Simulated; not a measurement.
# How the field shapes the ¹³⁷Ba line of BaHCl

BaHCl (space group P4/nmm, No. 129). The field gradients at the nuclei come from a PBEsol calculation by the program. ¹³⁷Ba has spin 3/2. Drawn is its central transition under fast spinning, to second order in the quadrupolar coupling, with 1.9 ppm of broadening; dotted lines mark the isotropic shift.

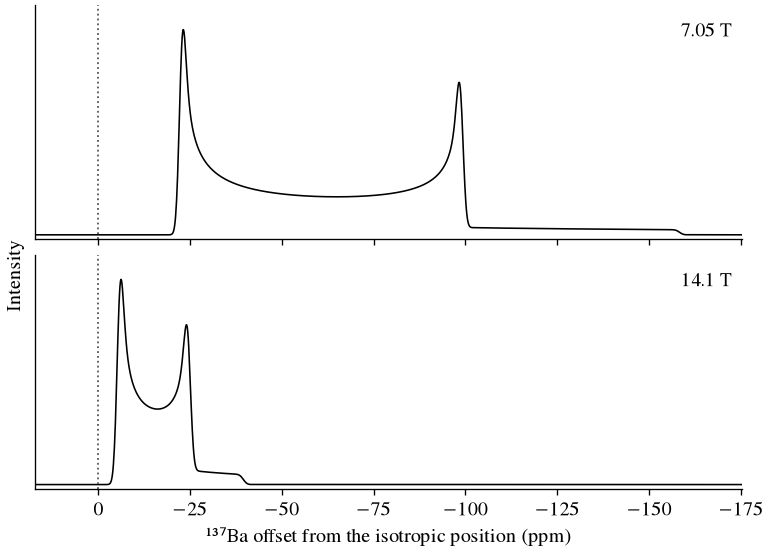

| site | neighbours | atoms in the computed cell | C_Q (MHz) | η |
| --- | --- | --- | --- | --- |
| Ba | five Cl and four H at 2.66 to 3.27 Å | 2 | 1.69 | 0.00 |

One site gives one such line: its steps and horns come from crystallites in all orientations, not from several sites. The second-order effect pulls the line to the right of its isotropic position, the centre of gravity of Ba by 63.3 ppm at 7.05 T and by 15.8 ppm at 14.1 T. In ppm it falls with the square of the field, so the line also narrows by the same factor, 4.0.

The run (SCF and fields at the nuclei, PBEsol, BaHCl, 6 atoms, k-mesh 5×5×3, cutoff 420 eV) took 1.2 s on 4 threads of Arm Neoverse V1, shared host.
